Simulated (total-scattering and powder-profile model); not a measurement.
# SbI₃: how vibrations blur the distances

SbI₃, trigonal, space group R3̄ (No. 148), a = 7.480 Å and c = 20.900 Å. G(r) was computed for X-rays from the same positions with three strengths of thermal motion, and cut at Q = 20 Å⁻¹.

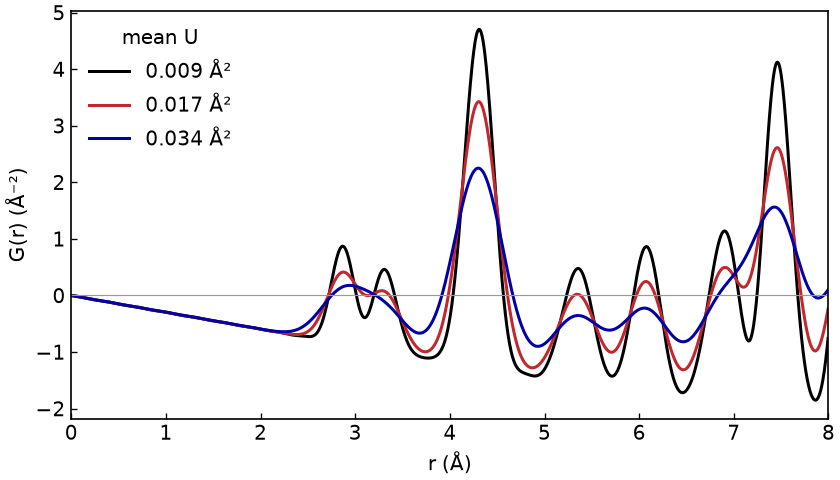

The highest peak shown, at 4.31 Å, sinks from 4.7 to 2.3 Å⁻² as the mean square displacement of the atoms (along one direction) goes from 0.009 to 0.034 Å². A pair's distance spreads by the displacements of both atoms, so its peak has the variance Uᵢ + Uⱼ; the number of pairs, and with it the area, stays. The model lets near neighbours move partly together, which keeps the first peaks sharper than the far ones.
